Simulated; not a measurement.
# CH₅AlBN: Born-Oppenheimer dynamics

Aim: follow CH₅AlBN for 20 steps with a Langevin thermostat (700 K) and see how far bonds stretch and how energy moves between motion and potential.

Computed with an electronic-structure code, Gaussian basis. Level: revPBE/def2-SVP with D3(BJ) with three-body dispersion.

## (1) The geometry

An earlier PBE0-D4 in a triple-zeta def2 set relaxation fixed the geometry.

9 atoms, charge 0, spin multiplicity 1.

Atoms are counted from 1 here; the program's logs count them from 0.

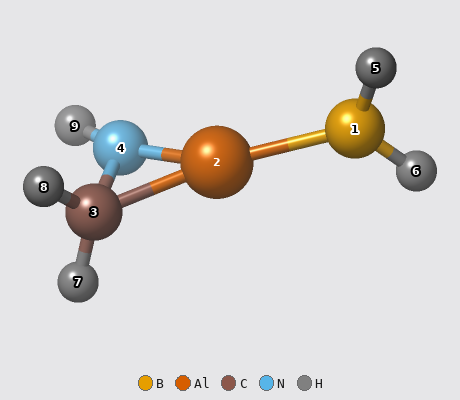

The structure; boron amber, aluminium orange, carbon brown, nitrogen blue, hydrogen grey; atoms are numbered from 1 in the order of the file.

## (2) Dynamics

Contents of in.yaml:

```yaml
crystal:
  periodic: [false, false, false]
  atoms:
    - {symbol: B, position_ang: [-0.944843, 1.758714, -1.320269]}
    - {symbol: Al, position_ang: [-0.116623, 0.189856, -0.187687]}
    - {symbol: C, position_ang: [0.673192, -1.482391, 0.400475]}
    - {symbol: N, position_ang: [0.398256, -0.383059, 1.361252]}
    - {symbol: H, position_ang: [-0.254360, 2.556267, -1.884343]}
    - {symbol: H, position_ang: [-2.126102, 1.871514, -1.471041]}
    - {symbol: H, position_ang: [0.079138, -2.390778, 0.528332]}
    - {symbol: H, position_ang: [1.726232, -1.717369, 0.225376]}
    - {symbol: H, position_ang: [0.653710, -0.449154, 2.330906]}
basis:
  gaussian: {orbitals: def2-SVP}
hamiltonian: {xc: {name: revPBE}, dispersion: d3bjatm}
md: {timestep: 1 fs, n_steps: 20, ensemble: nvt_langevin, temperature: 700, initial_velocities: maxwell_boltzmann, friction: 0.01, seed: 96}
```

The run is started by

```bash
> dft run in.yaml --threads 2 --pin off --events-out ev --progress --plain --max-ram 4352MiB
```

Output:

```text
Functional definition: revPBE
  name "revPBE"
  cite "Zhang & Yang, Phys. Rev. Lett. 80, 890 (1998) doi:10.1103/PhysRevLett.80.890"
  cite "Perdew, Burke & Ernzerhof, Phys. Rev. Lett. 77, 3865 (1996) doi:10.1103/PhysRevLett.77.3865"
  parameter kappa = 1.245
  parameter beta = 0.06672455060314922
  exchange = pbe_x(kappa = kappa, mu = beta*pi^2/3)
  correlation = pbe_c(beta = beta)
967 factors; their error is unknown
mean field evaluation 1: about -9858.5948 eV, gradient 7.2e1 eV
mean field evaluation 2: about -9716.5121 eV, gradient 1.8e2 eV
mean field evaluation 4: about -9867.8001 eV, gradient 3.5e1 eV
mean field evaluation 8: about -9872.3316 eV, gradient 2.1e-1 eV
mean field evaluation 16: about -9872.2857 eV, gradient 8.4e-4 eV
mean field -9872.28569688 eV, -362.7998076847 hartree, gradient 1.4e-5 eV, S^2 0.000000; 1 other end points of the search recorded, 0 dependent functions left out
the calculation of the forces begins
reference -9872.28574547 eV, -362.7998094702 hartree; 18, 18 occupied and 67, 67 virtual orbitals, 967 factors
md step     0: t =     0.00 fs  T =   622.2 K  F+E_penalty+E_count = -9872.63693371 eV  E_kin = 0.723856 eV  (48 SCF iters)
these checks for a lower state are left out or cut short: starts, cluster_reference, orbital_swaps, neighbouring_geometries, increment
967 factors; their error is unknown
mean field evaluation 32: about -9872.2827 eV, gradient 2.1e-5 eV
mean field -9872.28274338 eV, -362.7996991455 hartree, gradient 2.1e-5 eV, S^2 0.000000; 0 other end points of the search recorded, 0 dependent functions left out
the calculation of the forces begins
reference -9872.28279180 eV, -362.7997009249 hartree; 18, 18 occupied and 67, 67 virtual orbitals, 967 factors
md step     1: t =     1.00 fs  T =   671.9 K  F+E_penalty+E_count = -9872.63141809 eV  E_kin = 0.781686 eV  (29 SCF iters, 3 dispersion substeps)
these checks for a lower state are left out or cut short: starts, cluster_reference, orbital_swaps, neighbouring_geometries, increment
967 factors; their error is unknown
mean field -9872.15871009 eV, -362.7951410062 hartree, gradient 2.2e-5 eV, S^2 0.000000; 0 other end points of the search recorded, 0 dependent functions left out
the calculation of the forces begins
reference -9872.15875843 eV, -362.7951427826 hartree; 18, 18 occupied and 67, 67 virtual orbitals, 967 factors
md step     2: t =     2.00 fs  T =   551.0 K  F+E_penalty+E_count = -9872.50492425 eV  E_kin = 0.640983 eV  (30 SCF iters, 3 dispersion substeps)
these checks for a lower state are left out or cut short: starts, cluster_reference, orbital_swaps, neighbouring_geometries, increment
967 factors; their error is unknown
mean field -9872.02233694 eV, -362.7901293855 hartree, gradient 2.2e-5 eV, S^2 0.000000; 0 other end points of the search recorded, 0 dependent functions left out
the calculation of the forces begins
reference -9872.02238537 eV, -362.7901311651 hartree; 18, 18 occupied and 67, 67 virtual orbitals, 967 factors
md step     3: t =     3.00 fs  T =   508.4 K  F+E_penalty+E_count = -9872.36664706 eV  E_kin = 0.591390 eV  (31 SCF iters, 3 dispersion substeps)
these checks for a lower state are left out or cut short: starts, cluster_reference, orbital_swaps, neighbouring_geometries, increment
967 factors; their error is unknown
mean field -9871.95170393 eV, -362.7875336703 hartree, gradient 2.3e-5 eV, S^2 0.000000; 0 other end points of the search recorded, 0 dependent functions left out
the calculation of the forces begins
reference -9871.95175261 eV, -362.7875354591 hartree; 18, 18 occupied and 67, 67 virtual orbitals, 967 factors
md step     4: t =     4.00 fs  T =   428.1 K  F+E_penalty+E_count = -9872.29488104 eV  E_kin = 0.498005 eV  (31 SCF iters, 3 dispersion substeps)
these checks for a lower state are left out or cut short: starts, cluster_reference, orbital_swaps, neighbouring_geometries, increment
967 factors; their error is unknown
mean field -9871.96713145 eV, -362.7881006210 hartree, gradient 2.4e-5 eV, S^2 0.000000; 0 other end points of the search recorded, 0 dependent functions left out
the calculation of the forces begins
reference -9871.96718049 eV, -362.7881024234 hartree; 18, 18 occupied and 67, 67 virtual orbitals, 967 factors
md step     5: t =     5.00 fs  T =   427.8 K  F+E_penalty+E_count = -9872.31003493 eV  E_kin = 0.497666 eV  (31 SCF iters, 3 dispersion substeps)
these checks for a lower state are left out or cut short: starts, cluster_reference, orbital_swaps, neighbouring_geometries, increment
967 factors; their error is unknown
mean field evaluation 64: about -9871.9690 eV, gradient 2.1e-1 eV
mean field -9871.96911206 eV, -362.7881734072 hartree, gradient 2.3e-5 eV, S^2 0.000000; 0 other end points of the search recorded, 0 dependent functions left out
the calculation of the forces begins
reference -9871.96916134 eV, -362.7881752181 hartree; 18, 18 occupied and 67, 67 virtual orbitals, 967 factors
md step     6: t =     6.00 fs  T =   429.2 K  F+E_penalty+E_count = -9872.31245139 eV  E_kin = 0.499352 eV  (31 SCF iters, 3 dispersion substeps)
these checks for a lower state are left out or cut short: starts, cluster_reference, orbital_swaps, neighbouring_geometries, increment
967 factors; their error is unknown
mean field -9871.83512399 eV, -362.7832494364 hartree, gradient 2.1e-5 eV, S^2 0.000000; 0 other end points of the search recorded, 0 dependent functions left out
the calculation of the forces begins
reference -9871.83517324 eV, -362.7832512465 hartree; 18, 18 occupied and 67, 67 virtual orbitals, 967 factors
md step     7: t =     7.00 fs  T =   348.9 K  F+E_penalty+E_count = -9872.17927088 eV  E_kin = 0.405902 eV  (31 SCF iters, 3 dispersion substeps)
these checks for a lower state are left out or cut short: starts, cluster_reference, orbital_swaps, neighbouring_geometries, increment
967 factors; their error is unknown
mean field -9871.66819514 eV, -362.7771149142 hartree, gradient 2.1e-5 eV, S^2 0.000000; 0 other end points of the search recorded, 0 dependent functions left out
the calculation of the forces begins
reference -9871.66824450 eV, -362.7771167282 hartree; 18, 18 occupied and 67, 67 virtual orbitals, 967 factors
md step     8: t =     8.00 fs  T =   219.9 K  F+E_penalty+E_count = -9872.01294369 eV  E_kin = 0.255786 eV  (31 SCF iters, 3 dispersion substeps)
these checks for a lower state are left out or cut short: starts, cluster_reference, orbital_swaps, neighbouring_geometries, increment
967 factors; their error is unknown
mean field -9871.70192005 eV, -362.7783542819 hartree, gradient 2.1e-5 eV, S^2 0.000000; 0 other end points of the search recorded, 0 dependent functions left out
the calculation of the forces begins
reference -9871.70196984 eV, -362.7783561117 hartree; 18, 18 occupied and 67, 67 virtual orbitals, 967 factors
md step     9: t =     9.00 fs  T =   295.8 K  F+E_penalty+E_count = -9872.04650726 eV  E_kin = 0.344162 eV  (31 SCF iters, 3 dispersion substeps)
these checks for a lower state are left out or cut short: starts, cluster_reference, orbital_swaps, neighbouring_geometries, increment
967 factors; their error is unknown
mean field evaluation 96: about -9871.7947 eV, gradient 2.3e-5 eV
mean field -9871.79467637 eV, -362.7817630139 hartree, gradient 2.3e-5 eV, S^2 0.000000; 0 other end points of the search recorded, 0 dependent functions left out
the calculation of the forces begins
reference -9871.79472668 eV, -362.7817648626 hartree; 18, 18 occupied and 67, 67 virtual orbitals, 967 factors
md step    10: t =    10.00 fs  T =   339.2 K  F+E_penalty+E_count = -9872.13847368 eV  E_kin = 0.394647 eV  (31 SCF iters, 3 dispersion substeps)
these checks for a lower state are left out or cut short: starts, cluster_reference, orbital_swaps, neighbouring_geometries, increment
967 factors; their error is unknown
mean field -9871.81354770 eV, -362.7824565223 hartree, gradient 1.2e-5 eV, S^2 0.000000; 0 other end points of the search recorded, 0 dependent functions left out
the calculation of the forces begins
reference -9871.81359810 eV, -362.7824583747 hartree; 18, 18 occupied and 67, 67 virtual orbitals, 967 factors
md step    11: t =    11.00 fs  T =   377.4 K  F+E_penalty+E_count = -9872.15648538 eV  E_kin = 0.439090 eV  (31 SCF iters, 3 dispersion substeps)
these checks for a lower state are left out or cut short: starts, cluster_reference, orbital_swaps, neighbouring_geometries, increment
967 factors; their error is unknown
mean field -9871.77332934 eV, -362.7809785248 hartree, gradient 1.4e-5 eV, S^2 0.000000; 0 other end points of the search recorded, 0 dependent functions left out
the calculation of the forces begins
reference -9871.77337943 eV, -362.7809803659 hartree; 18, 18 occupied and 67, 67 virtual orbitals, 967 factors
md step    12: t =    12.00 fs  T =   377.6 K  F+E_penalty+E_count = -9872.11566661 eV  E_kin = 0.439253 eV  (31 SCF iters, 3 dispersion substeps)
these checks for a lower state are left out or cut short: starts, cluster_reference, orbital_swaps, neighbouring_geometries, increment
967 factors; their error is unknown
mean field -9871.74352175 eV, -362.7798831161 hartree, gradient 1.5e-5 eV, S^2 0.000000; 0 other end points of the search recorded, 0 dependent functions left out
the calculation of the forces begins
reference -9871.74357149 eV, -362.7798849440 hartree; 18, 18 occupied and 67, 67 virtual orbitals, 967 factors
md step    13: t =    13.00 fs  T =   374.8 K  F+E_penalty+E_count = -9872.08567723 eV  E_kin = 0.436042 eV  (31 SCF iters, 3 dispersion substeps)
these checks for a lower state are left out or cut short: starts, cluster_reference, orbital_swaps, neighbouring_geometries, increment
967 factors; their error is unknown
mean field -9871.80686033 eV, -362.7822107659 hartree, gradient 1.8e-5 eV, S^2 0.000000; 0 other end points of the search recorded, 0 dependent functions left out
the calculation of the forces begins
reference -9871.80690985 eV, -362.7822125861 hartree; 18, 18 occupied and 67, 67 virtual orbitals, 967 factors
md step    14: t =    14.00 fs  T =   414.0 K  F+E_penalty+E_count = -9872.14927211 eV  E_kin = 0.481680 eV  (31 SCF iters, 3 dispersion substeps)
these checks for a lower state are left out or cut short: starts, cluster_reference, orbital_swaps, neighbouring_geometries, increment
967 factors; their error is unknown
mean field evaluation 128: about -9871.9441 eV, gradient 2.2e-4 eV
mean field -9871.94409472 eV, -362.7872540371 hartree, gradient 1.7e-5 eV, S^2 0.000000; 0 other end points of the search recorded, 0 dependent functions left out
the calculation of the forces begins
reference -9871.94414412 eV, -362.7872558523 hartree; 18, 18 occupied and 67, 67 virtual orbitals, 967 factors
md step    15: t =    15.00 fs  T =   530.8 K  F+E_penalty+E_count = -9872.28723348 eV  E_kin = 0.617529 eV  (31 SCF iters, 3 dispersion substeps)
these checks for a lower state are left out or cut short: starts, cluster_reference, orbital_swaps, neighbouring_geometries, increment
967 factors; their error is unknown
mean field -9872.07171519 eV, -362.7919440028 hartree, gradient 1.7e-5 eV, S^2 0.000000; 0 other end points of the search recorded, 0 dependent functions left out
the calculation of the forces begins
reference -9872.07176436 eV, -362.7919458097 hartree; 18, 18 occupied and 67, 67 virtual orbitals, 967 factors
md step    16: t =    16.00 fs  T =   720.9 K  F+E_penalty+E_count = -9872.41601450 eV  E_kin = 0.838603 eV  (31 SCF iters, 3 dispersion substeps)
these checks for a lower state are left out or cut short: starts, cluster_reference, orbital_swaps, neighbouring_geometries, increment
967 factors; their error is unknown
mean field -9872.07830973 eV, -362.7921863476 hartree, gradient 1.6e-5 eV, S^2 0.000000; 0 other end points of the search recorded, 0 dependent functions left out
the calculation of the forces begins
reference -9872.07835861 eV, -362.7921881439 hartree; 18, 18 occupied and 67, 67 virtual orbitals, 967 factors
md step    17: t =    17.00 fs  T =   761.8 K  F+E_penalty+E_count = -9872.42393859 eV  E_kin = 0.886243 eV  (31 SCF iters, 3 dispersion substeps)
these checks for a lower state are left out or cut short: starts, cluster_reference, orbital_swaps, neighbouring_geometries, increment
967 factors; their error is unknown
mean field -9872.04312854 eV, -362.7908934627 hartree, gradient 1.5e-5 eV, S^2 0.000000; 0 other end points of the search recorded, 0 dependent functions left out
the calculation of the forces begins
reference -9872.04317734 eV, -362.7908952560 hartree; 18, 18 occupied and 67, 67 virtual orbitals, 967 factors
md step    18: t =    18.00 fs  T =   719.2 K  F+E_penalty+E_count = -9872.39007615 eV  E_kin = 0.836681 eV  (32 SCF iters, 3 dispersion substeps)
these checks for a lower state are left out or cut short: starts, cluster_reference, orbital_swaps, neighbouring_geometries, increment
967 factors; their error is unknown
mean field -9872.04289517 eV, -362.7908848863 hartree, gradient 1.3e-5 eV, S^2 0.000000; 0 other end points of the search recorded, 0 dependent functions left out
the calculation of the forces begins
reference -9872.04294402 eV, -362.7908866816 hartree; 18, 18 occupied and 67, 67 virtual orbitals, 967 factors
md step    19: t =    19.00 fs  T =   651.2 K  F+E_penalty+E_count = -9872.39099705 eV  E_kin = 0.757531 eV  (32 SCF iters, 3 dispersion substeps)
these checks for a lower state are left out or cut short: starts, cluster_reference, orbital_swaps, neighbouring_geometries, increment
967 factors; their error is unknown
mean field evaluation 160: about -9871.9835 eV, gradient 3.3e0 eV
mean field -9871.96876565 eV, -362.7881606768 hartree, gradient 1.3e-5 eV, S^2 0.000000; 0 other end points of the search recorded, 0 dependent functions left out
the calculation of the forces begins
reference -9871.96881436 eV, -362.7881624671 hartree; 18, 18 occupied and 67, 67 virtual orbitals, 967 factors
967 factors; their error is unknown
mean field evaluation 192: about -9870.8281 eV, gradient 6.5e0 eV
mean field -9871.96876565 eV, -362.7881606768 hartree, gradient 2.2e-5 eV, S^2 0.000000; 2 other end points of the search recorded, 0 dependent functions left out
the calculation of the forces begins
reference -9871.96881436 eV, -362.7881624670 hartree; 18, 18 occupied and 67, 67 virtual orbitals, 967 factors
md step    20: t =    20.00 fs  T =   602.7 K  F+E_penalty+E_count = -9872.31758133 eV  E_kin = 0.701121 eV  (47 SCF iters, 3 dispersion substeps)
Total energy: -9872.31763004 eV, -362.8009812069 hartree
Atom 0 at    -1.027389     1.824206    -1.303419 Å, force     0.083774    -0.144564    -0.472157 eV/Å
Atom 1 at    -0.082849     0.172679    -0.239555 Å, force    -0.413122     0.875925    -0.837073 eV/Å
Atom 2 at     0.783869    -1.489094     0.529849 Å, force    -2.462093    -1.013222    -1.791504 eV/Å
Atom 3 at     0.370550    -0.406447     1.352146 Å, force     0.296014     0.052291     1.748726 eV/Å
Atom 4 at    -0.377133     2.846990    -1.712882 Å, force    -0.687728    -0.915962     0.362079 eV/Å
Atom 5 at    -2.217393     1.600839    -1.703143 Å, force     0.936016     0.438913     0.392111 eV/Å
Atom 6 at     0.101667    -2.396570     0.409011 Å, force     0.598217     0.473059     0.368634 eV/Å
Atom 7 at     1.802080    -1.706411     0.344444 Å, force     1.955217    -0.372015    -0.121720 eV/Å
Atom 8 at     0.796043    -0.441438     2.278475 Å, force    -0.306295     0.605575     0.350905 eV/Å
Dipole moment:     0.089433     0.045556     0.052116 e Å
```

Run time: 27 s. Hardware: 2 threads of Arm Neoverse V1, shared host.

## (3) The trajectory

Step by step, with energies from the first frame:

```tsv
time (fs)	T (K)	potential (meV)	N4–H9 (Å)
0.0	622	0.0	1.005
1.0	672	5.5	1.059
2.0	551	132.0	1.101
3.0	508	270.3	1.120
4.0	428	342.1	1.114
5.0	428	326.9	1.079
6.0	429	324.5	1.025
7.0	349	457.7	0.968
8.0	220	624.0	0.941
9.0	296	590.4	0.963
10.0	339	498.5	1.019
11.0	377	480.4	1.075
12.0	378	521.3	1.113
13.0	375	551.3	1.126
14.0	414	487.7	1.110
15.0	531	349.7	1.069
16.0	721	220.9	1.014
17.0	762	213.0	0.965
18.0	719	246.9	0.949
19.0	651	245.9	0.973
20.0	603	319.4	1.020
```

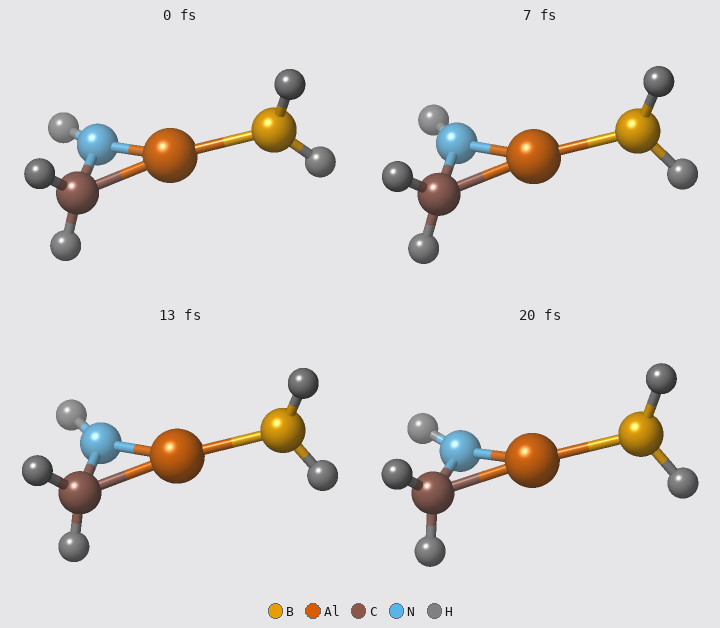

Four frames; sticks are those of the first frame.

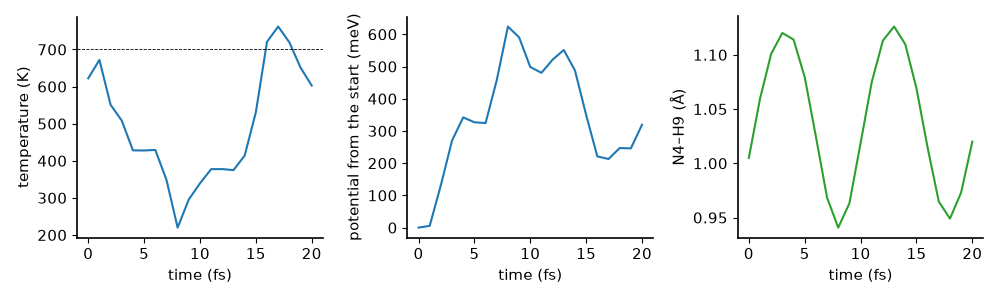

Temperature (the set value dashed), potential energy and the bond that swings most.

Positions (Å) and forces (eV/Å) at 20.0 fs:

```xyz
9

B    -1.027    1.824   -1.303    0.084   -0.145   -0.472
Al   -0.083    0.173   -0.240   -0.413    0.876   -0.837
C     0.784   -1.489    0.530   -2.462   -1.013   -1.792
N     0.371   -0.406    1.352    0.296    0.052    1.749
H    -0.377    2.847   -1.713   -0.688   -0.916    0.362
H    -2.217    1.601   -1.703    0.936    0.439    0.392
H     0.102   -2.397    0.409    0.598    0.473    0.369
H     1.802   -1.706    0.344    1.955   -0.372   -0.122
H     0.796   -0.441    2.278   -0.306    0.606    0.351
```

## (4) Outcome

| quantity | value |
| --- | --- |
| length | 20 steps of 1.0 fs |
| temperature, first and last frame | 622, 603 K |
| temperature, second half | mean 534 K, from 339 to 762 K |
| swing of the potential | 624 meV |
| range of N4–H9 | 0.941 to 1.126 Å |

What this shows: The temperature starts at 622 K and ranges from 220 to 762 K; in so small a system it swings widely. The first value differs from the one set because the log counts other degrees of freedom than the draw of velocities did. N4–H9 swings most, by 0.19 Å; no bond breaks. A run of 20 fs gives no averages.
